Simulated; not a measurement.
# Geometry relaxation of In$_{5}$Bi$_{3}$ (part 1 of 3)

In$_{5}$Bi$_{3}$ (I4/mcm, 16 atoms in the cell), computed with DFT LDA, scalar-relativistic, plane waves, PAW, no spin polarisation.

The structure derives from an entry of the Crystallography Open Database.

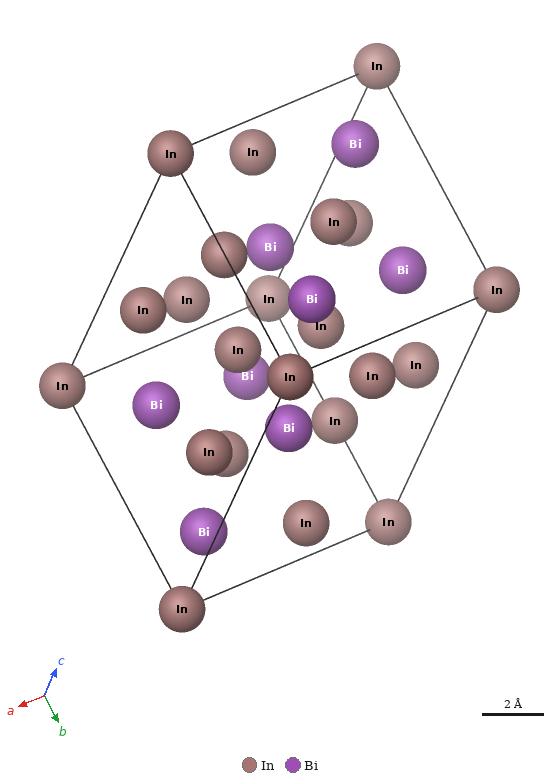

**Figure 1.** The input geometry (spheres-only view of the cell of the calculation, seen at an oblique angle). An atom can appear more than once, as a periodic image.

**Input**
```yaml
crystal:
  lattice:
    - [-4.242, 4.242, 6.295]
    - [4.242, -4.242, 6.295]
    - [4.242, 4.242, -6.295]
  atoms:
    - { symbol: In, position: [0.8103, 0.3103, 0.7906] }
    - { symbol: In, position: [0.3103, 0.5197, 0.5] }
    - { symbol: In, position: [0.5197, 0.0197, 0.2094] }
    - { symbol: In, position: [0.0197, 0.8103, 0.5] }
    - { symbol: In, position: [0.6897, 0.4803, 0.5] }
    - { symbol: In, position: [0.1897, 0.6897, 0.2094] }
    - { symbol: In, position: [0.9803, 0.1897, 0.5] }
    - { symbol: In, position: [0.4803, 0.9803, 0.7906] }
    - { symbol: In, position: [0.0, 0.0, 0.0] }
    - { symbol: In, position: [0.5, 0.5, 0.0] }
    - { symbol: Bi, position: [0.8448, 0.3448, 0.1896] }
    - { symbol: Bi, position: [0.3448, 0.1552, 0.5] }
    - { symbol: Bi, position: [0.1552, 0.6552, 0.8104] }
    - { symbol: Bi, position: [0.6552, 0.8448, 0.5] }
    - { symbol: Bi, position: [0.25, 0.25, 0.0] }
    - { symbol: Bi, position: [0.75, 0.75, 0.0] }
basis:
  ecutwfc: 420
kpoints:
  mp_grid: { grid: [6, 6, 6] }
hamiltonian:
  xc: lda
scf:
  occupations: { method: gaussian, width: 0.1 }
output:
  forces: true
  stress: true
  eigenvalues: true
  write_density: true
  write_potential: true
  elf: true
  volumetric_format: npy
relax:
  adjacent_minimum: "off"
  f_tol: 0.005
  max_steps: 80
  cell: { stress_tol: 0.05 }
```

Run on 8 threads of Intel Xeon @ 2.50GHz (Skylake/Cascade Lake), 192 GiB of memory available, shared host.

Launch command:
```bash
dft run input.yaml --threads 8 --pin off --max-ram 22528MiB --backend cpu --events-out ev --progress --plain --runs-dir out
```

**The program's output**
```
Engine: dft, x86_64-unknown-linux-gnu
Pseudopotentials: kind: paw
Pseudopotential: In, paw, valence charge 13, recommended cutoff 420 eV (normal), In.paw
Pseudopotential: Bi, paw, valence charge 15, recommended cutoff 420 eV (normal), Bi.paw
Functional definition: SPW92
  exchange = slater_x
  correlation = pw_c
Crystal: 16 atoms, lattice volume = 453.103 Å³
Basis set: ecut = 420 eV, 8841 PW (Γ)
Bands: 132, of which v1, the nominal top of the filled ones, is band 110 counted from 1 (109 counted from 0)
Symmetry: 16 space group operations
Space group: I4/mcm (ITA 140), of the structure as read, at distance tolerance 7.7e-5 Å
k-points: 30 of 216
Non-local potential: In, projectors of the file, l = 0: 2, l = 1: 2, l = 2: 2, l = 3: 2
Non-local potential: Bi, projectors of the file, l = 0: 2, l = 1: 2, l = 2: 2, l = 3: 2
PAW form: soft (Blöchl's): semilocal exchange-correlation on the pseudo side does not see the compensation charge
PAW frozen core: In, regenerated for the run's functional, and the local potential with it (the file was generated under x = pbe(κ = 0.804, μ = 0.2195149727645171), c = pbe(β = 0.06672455060314922))
PAW frozen core: Bi, regenerated for the run's functional, and the local potential with it (the file was generated under x = pbe(κ = 0.804, μ = 0.2195149727645171), c = pbe(β = 0.06672455060314922))
PAW one-centre angular grid: In, 590 points (default); XC on 64 Gauss nodes
PAW one-centre angular grid: Bi, 590 points (default); XC on 64 Gauss nodes
Initial density: superposition of atomic densities (neutral atoms: chi_scale 0, normalization atom), corrected by the library's trained network
Initial wavefunctions: pseudopotential atomic-orbital guess
Functional: x = slater, c = lda
SCF iter   1: F=—  HF=-127086.339367 eV  |F-HF|=—  |Δ(HF+E_count)|=         —  Δρ=6.11e-3  dr2=9.88e-2  ethr=1.77e-3  ⟨swp⟩=6.5  Hψ=15547  notcnv=0  defer=43
preconditioner: auto → Kerker (q_TF=auto, 2.419 Å⁻¹)  [metal: Δε(μ)=0.010 eV  Ē_g=16.507 eV  σ=0.100 eV  W_gap=0.06  n_scr=112 (ndim 8)  ℏωp=25.9 eV  f_vac=0.000  D(μ)=9.84/eV (n_scr^D=58)]
SCF iter   2: F=—  HF=-127086.310493 eV  |F-HF|=—  |Δ(HF+E_count)|=   2.89e-2  Δρ=2.52e-3  dr2=1.77e-2  ethr=4.49e-5  ⟨swp⟩=2.1  Hψ=6185  notcnv=0  defer=74
SCF iter   3: F=—  HF=-127086.305531 eV  |F-HF|=—  |Δ(HF+E_count)|=   4.96e-3  Δρ=5.11e-4  dr2=1.35e-3  ethr=8.04e-6  ⟨swp⟩=2.0  Hψ=5066  notcnv=0  defer=74
SCF iter   4: F=—  HF=-127086.305361 eV  |F-HF|=—  |Δ(HF+E_count)|=   1.70e-4  Δρ=1.00e-4  dr2=8.57e-5  ethr=6.14e-7  ⟨swp⟩=2.0  Hψ=4436  notcnv=0  defer=74
SCF iter   5: F=—  HF=-127086.305693 eV  |F-HF|=—  |Δ(HF+E_count)|=   3.32e-4  Δρ=2.64e-5  dr2=6.05e-6  ethr=3.90e-8  ⟨swp⟩=2.0  Hψ=4083  notcnv=0  defer=74
SCF iter   6: F=—  HF=-127086.305692 eV  |F-HF|=—  |Δ(HF+E_count)|=   8.29e-7  Δρ=8.03e-6  dr2=3.28e-7  ethr=2.75e-9  ⟨swp⟩=2.1  Hψ=6842  notcnv=0  defer=74
SCF iter   7: F=-127086.305692 eV  HF=-127086.305692 eV  |F-HF|=1.81e-8  |Δ(HF+E_count)|=   3.18e-8  Δρ=1.91e-6  dr2=3.45e-8  ethr=4.55e-11  ⟨swp⟩=15.0  Hψ=30852  notcnv=0
SCF 1 converged in 7 iterations: F = -127086.305692 eV  dr2 = 3.45e-8
  greatest PAW one-centre occupation: 0.988 electrons in one spin orbital (limit 2), on the Bi atom at site 15 (counted from 0), in its partial waves of l = 2
relax step   1: F+E_penalty+E_count = -127086.30569209 eV  Δ(F+E_penalty+E_count) = +0.000e0 eV  max|allowed force component| = 6.381e-2 eV/Å  Δτ_max = 0.0000 Å  P = -2.282 GPa  Ω = 453.103 Å³  (7 SCF iters, dr2 threshold 1.00e-7 eV, accepted)
Crystal: 16 atoms, lattice volume = 422.733 Å³
Basis set: ecut = 420 eV, 8249 PW (Γ)
Initial density: handed on by an earlier stage of this run
Initial wavefunctions: those handed on with the density
iter 1 solved again at ethr=6.84e-6 eV; its pass at ethr=3.10e-3 eV (dr2=1.51e-2 eV) is discarded
SCF iter   1: F=—  HF=-127086.461899 eV  |F-HF|=—  |Δ(HF+E_count)|=         —  Δρ=1.56e-3  dr2=1.85e-2  ethr=6.84e-6  ⟨swp⟩=3.2  Hψ=24179  notcnv=0
preconditioner: auto → Kerker (q_TF=auto, 2.447 Å⁻¹)  [metal: Δε(μ)=0.035 eV  Ē_g=16.775 eV  σ=0.100 eV  W_gap=0.19  n_scr=112 (ndim 8)  ℏωp=26.8 eV  f_vac=0.000  D(μ)=8.86/eV (n_scr^D=58)]
SCF iter   2: F=—  HF=-127086.458508 eV  |F-HF|=—  |Δ(HF+E_count)|=   3.39e-3  Δρ=9.32e-4  dr2=7.24e-3  ethr=6.84e-6  ⟨swp⟩=2.0  Hψ=6957  notcnv=0
SCF iter   3: F=—  HF=-127086.456753 eV  |F-HF|=—  |Δ(HF+E_count)|=   1.75e-3  Δρ=1.71e-4  dr2=3.59e-4  ethr=3.29e-6  ⟨swp⟩=3.0  Hψ=7390  notcnv=0
SCF iter   4: F=—  HF=-127086.457017 eV  |F-HF|=—  |Δ(HF+E_count)|=   2.64e-4  Δρ=4.63e-5  dr2=2.46e-5  ethr=1.63e-7  ⟨swp⟩=2.0  Hψ=4428  notcnv=0
SCF iter   5: F=—  HF=-127086.457013 eV  |F-HF|=—  |Δ(HF+E_count)|=   4.46e-6  Δρ=1.51e-5  dr2=1.77e-6  ethr=1.12e-8  ⟨swp⟩=2.0  Hψ=4614  notcnv=0
SCF iter   6: F=-127086.457012 eV  HF=-127086.457012 eV  |F-HF|=6.71e-8  |Δ(HF+E_count)|=   4.88e-7  Δρ=3.82e-6  dr2=9.83e-8  ethr=7.27e-10  ⟨swp⟩=14.2  Hψ=32730  notcnv=0
SCF 2 converged in 6 iterations: F = -127086.457012 eV  dr2 = 9.83e-8
relax step   2: F+E_penalty+E_count = -127086.45701221 eV  Δ(F+E_penalty+E_count) = -1.513e-1 eV  max|allowed force component| = 1.054e-1 eV/Å  Δτ_max = 0.0258 Å  P = +1.151 GPa  Ω = 422.733 Å³  energy of the carried Pulay correction = +4.646e-3 eV  (6 SCF iters, dr2 threshold 1.60e-6 eV, accepted)
Crystal: 16 atoms, lattice volume = 431.714 Å³
Basis set: ecut = 420 eV, 8409 PW (Γ)
iter 1 solved again at ethr=9.69e-7 eV; its pass at ethr=3.10e-3 eV (dr2=2.13e-3 eV) is discarded
SCF iter   1: F=—  HF=-127086.494053 eV  |F-HF|=—  |Δ(HF+E_count)|=         —  Δρ=6.13e-4  dr2=2.26e-3  ethr=9.69e-7  ⟨swp⟩=3.3  Hψ=22987  notcnv=0  defer=1
preconditioner: auto → Kerker (q_TF=auto, 2.438 Å⁻¹)  [metal: Δε(μ)=0.011 eV  Ē_g=16.735 eV  σ=0.100 eV  W_gap=0.06  n_scr=112 (ndim 8)  ℏωp=26.5 eV  f_vac=0.000  D(μ)=8.84/eV (n_scr^D=58)]
SCF iter   2: F=—  HF=-127086.493642 eV  |F-HF|=—  |Δ(HF+E_count)|=   4.11e-4  Δρ=3.46e-4  dr2=7.25e-4  ethr=9.69e-7  ⟨swp⟩=1.0  Hψ=3980  notcnv=0
SCF iter   3: F=—  HF=-127086.493815 eV  |F-HF|=—  |Δ(HF+E_count)|=   1.73e-4  Δρ=7.08e-5  dr2=3.94e-5  ethr=3.30e-7  ⟨swp⟩=2.0  Hψ=4191  notcnv=0
SCF iter   4: F=—  HF=-127086.493804 eV  |F-HF|=—  |Δ(HF+E_count)|=   1.10e-5  Δρ=1.78e-5  dr2=2.46e-6  ethr=1.79e-8  ⟨swp⟩=2.2  Hψ=6265  notcnv=0
SCF iter   5: F=-127086.493804 eV  HF=-127086.493804 eV  |F-HF|=1.52e-7  |Δ(HF+E_count)|=   4.36e-7  Δρ=6.48e-6  dr2=2.68e-7  ethr=7.27e-10  ⟨swp⟩=14.7  Hψ=33876  notcnv=0
SCF 3 converged in 5 iterations: F = -127086.493804 eV  dr2 = 2.68e-7
relax step   3: F+E_penalty+E_count = -127086.49380353 eV  Δ(F+E_penalty+E_count) = -3.679e-2 eV  max|allowed force component| = 3.182e-2 eV/Å  Δτ_max = 0.0141 Å  P = -0.058 GPa  Ω = 431.714 Å³  energy of the carried Pulay correction = +3.239e-3 eV  (5 SCF iters, dr2 threshold 1.60e-6 eV, accepted)
Crystal: 16 atoms, lattice volume = 431.403 Å³
Basis set: ecut = 420 eV, 8433 PW (Γ)
iter 1 solved again at ethr=6.69e-7 eV; its pass at ethr=3.10e-3 eV (dr2=1.47e-3 eV) is discarded
SCF iter   1: F=—  HF=-127086.497027 eV  |F-HF|=—  |Δ(HF+E_count)|=         —  Δρ=3.23e-4  dr2=1.31e-3  ethr=6.69e-7  ⟨swp⟩=3.1  Hψ=16705  notcnv=0
preconditioner: auto → Kerker (q_TF=auto, 2.439 Å⁻¹)  [metal: Δε(μ)=0.010 eV  Ē_g=16.728 eV  σ=0.100 eV  W_gap=0.06  n_scr=112 (ndim 8)  ℏωp=26.5 eV  f_vac=0.000  D(μ)=8.70/eV (n_scr^D=58)]
SCF iter   2: F=—  HF=-127086.496855 eV  |F-HF|=—  |Δ(HF+E_count)|=   1.72e-4  Δρ=1.78e-4  dr2=4.52e-4  ethr=5.94e-7  ⟨swp⟩=1.0  Hψ=3961  notcnv=0
SCF iter   3: F=—  HF=-127086.496759 eV  |F-HF|=—  |Δ(HF+E_count)|=   9.65e-5  Δρ=3.61e-5  dr2=2.39e-5  ethr=2.05e-7  ⟨swp⟩=2.0  Hψ=4378  notcnv=0
SCF iter   4: F=—  HF=-127086.497101 eV  |F-HF|=—  |Δ(HF+E_count)|=   3.42e-4  Δρ=1.37e-5  dr2=1.35e-6  ethr=1.09e-8  ⟨swp⟩=2.0  Hψ=4456  notcnv=0
SCF iter   5: F=—  HF=-127086.497100 eV  |F-HF|=—  |Δ(HF+E_count)|=   3.09e-7  Δρ=4.90e-6  dr2=1.86e-7  ethr=6.14e-10  ⟨swp⟩=2.0  Hψ=6362  notcnv=0
SCF iter   6: F=-127086.497100 eV  HF=-127086.497100 eV  |F-HF|=4.16e-9  |Δ(HF+E_count)|=   4.45e-8  Δρ=1.23e-6  dr2=9.99e-9  ethr=2.88e-11  ⟨swp⟩=13.2  Hψ=28440  notcnv=0
SCF 4 converged in 6 iterations: F = -127086.497100 eV  dr2 = 9.99e-9
relax step   4: F+E_penalty+E_count = -127086.49710040 eV  Δ(F+E_penalty+E_count) = -3.297e-3 eV  max|allowed force component| = 1.110e-2 eV/Å  Δτ_max = 0.0078 Å  P = -0.023 GPa  Ω = 431.403 Å³  energy of the carried Pulay correction = +3.287e-3 eV  (6 SCF iters, dr2 threshold 6.33e-8 eV, accepted)
Crystal: 16 atoms, lattice volume = 431.305 Å³
Basis set: ecut = 420 eV, 8441 PW (Γ)
iter 1 solved again at ethr=7.32e-7 eV; its pass at ethr=3.10e-3 eV (dr2=1.61e-3 eV) is discarded
SCF iter   1: F=—  HF=-127086.498386 eV  |F-HF|=—  |Δ(HF+E_count)|=         —  Δρ=3.16e-4  dr2=1.25e-3  ethr=7.32e-7  ⟨swp⟩=3.0  Hψ=17038  notcnv=0
preconditioner: auto → Kerker (q_TF=auto, 2.439 Å⁻¹)  [metal: Δε(μ)=0.017 eV  Ē_g=16.729 eV  σ=0.100 eV  W_gap=0.10  n_scr=112 (ndim 8)  ℏωp=26.5 eV  f_vac=0.000  D(μ)=8.78/eV (n_scr^D=58)]
SCF iter   2: F=—  HF=-127086.498227 eV  |F-HF|=—  |Δ(HF+E_count)|=   1.58e-4  Δρ=1.78e-4  dr2=4.26e-4  ethr=5.67e-7  ⟨swp⟩=1.0  Hψ=3961  notcnv=0
SCF iter   3: F=—  HF=-127086.498137 eV  |F-HF|=—  |Δ(HF+E_count)|=   9.03e-5  Δρ=3.58e-5  dr2=1.98e-5  ethr=1.94e-7  ⟨swp⟩=2.0  Hψ=4342  notcnv=0
SCF iter   4: F=—  HF=-127086.498123 eV  |F-HF|=—  |Δ(HF+E_count)|=   1.40e-5  Δρ=1.29e-5  dr2=1.10e-6  ethr=9.00e-9  ⟨swp⟩=2.0  Hψ=4534  notcnv=0
SCF iter   5: F=—  HF=-127086.498464 eV  |F-HF|=—  |Δ(HF+E_count)|=   3.41e-4  Δρ=5.06e-6  dr2=1.69e-7  ethr=5.01e-10  ⟨swp⟩=2.0  Hψ=7261  notcnv=0
SCF iter   6: F=-127086.498464 eV  HF=-127086.498464 eV  |F-HF|=3.38e-9  |Δ(HF+E_count)|=   4.10e-8  Δρ=1.23e-6  dr2=9.13e-9  ethr=6.28e-12  ⟨swp⟩=10.1  Hψ=28624  notcnv=0
SCF 5 converged in 6 iterations: F = -127086.498464 eV  dr2 = 9.13e-9
relax step   5: F+E_penalty+E_count = -127086.49846366 eV  Δ(F+E_penalty+E_count) = -1.363e-3 eV  max|allowed force component| = 2.912e-3 eV/Å  Δτ_max = 0.0083 Å  P = +0.005 GPa  Ω = 431.305 Å³  energy of the carried Pulay correction = +3.302e-3 eV  (6 SCF iters, dr2 threshold 1.38e-8 eV, accepted)
Initial wavefunctions: pseudopotential atomic-orbital guess (no wavefunctions were taken with the density)
iter 1 solved again at ethr=2.83e-8 eV; its pass at ethr=3.10e-3 eV (dr2=6.22e-5 eV) is discarded
SCF iter   1: F=—  HF=-127086.494751 eV  |F-HF|=—  |Δ(HF+E_count)|=         —  Δρ=6.44e-5  dr2=3.27e-6  ethr=2.83e-8  ⟨swp⟩=4.0  Hψ=29487  notcnv=0
preconditioner: auto → Kerker (q_TF=auto, 2.439 Å⁻¹)  [metal: Δε(μ)=0.016 eV  Ē_g=16.729 eV  σ=0.100 eV  W_gap=0.09  n_scr=112 (ndim 8)  ℏωp=26.5 eV  f_vac=0.000  D(μ)=8.79/eV (n_scr^D=58)]
SCF iter   2: F=—  HF=-127086.495100 eV  |F-HF|=—  |Δ(HF+E_count)|=   3.49e-4  Δρ=3.22e-5  dr2=7.63e-7  ethr=1.49e-9  ⟨swp⟩=2.0  Hψ=5675  notcnv=0
SCF iter   3: F=—  HF=-127086.495100 eV  |F-HF|=—  |Δ(HF+E_count)|=   5.89e-8  Δρ=5.92e-6  dr2=4.76e-8  ethr=3.47e-10  ⟨swp⟩=2.0  Hψ=7174  notcnv=0
SCF iter   4: F=—  HF=-127086.495100 eV  |F-HF|=—  |Δ(HF+E_count)|=   1.31e-8  Δρ=4.60e-7  dr2=1.11e-9  ethr=2.16e-11  ⟨swp⟩=2.9  Hψ=6498  notcnv=0
SCF iter   5: F=-127086.495100 eV  HF=-127086.495100 eV  |F-HF|=1.46e-11  |Δ(HF+E_count)|=  3.78e-10  Δρ=1.08e-7  dr2=7.12e-11  ethr=1.00e-12  ⟨swp⟩=9.6  Hψ=23413  notcnv=0
SCF 6 converged in 5 iterations: F = -127086.495100 eV  dr2 = 7.12e-11
relax step   6: F+E_penalty+E_count = -127086.49509995 eV  Δ(F+E_penalty+E_count) = +3.364e-3 eV  max|allowed force component| = 2.893e-3 eV/Å  Δτ_max = 0.0000 Å  P = +0.005 GPa  Ω = 431.305 Å³  stress off target by 2.17e-2 GPa  SCF on the basis re-selected at this cell (its energy is not comparable with the rows above)  (5 SCF iters)
```

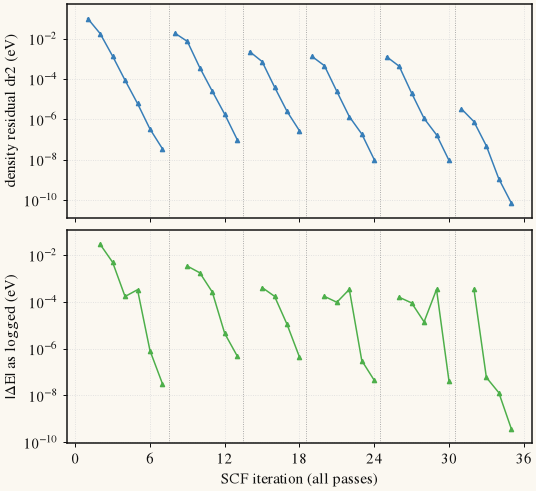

**Figure 2.** Convergence of the self-consistent field: density residual dr2 and size of the energy change against the SCF iteration. The dotted lines part the SCF passes of the relaxation: geometry steps, rejected trials and re-solves on a re-selected basis. The 6 passes take 5 to 7 iterations each, 35 in all.

The LDA cell relaxation behind this (16 atoms in its input) took 2.1 min of wall time on 8 threads of Intel Xeon Platinum 8259CL (Skylake/Cascade Lake). The machine was shared with other jobs. The program was a development build.
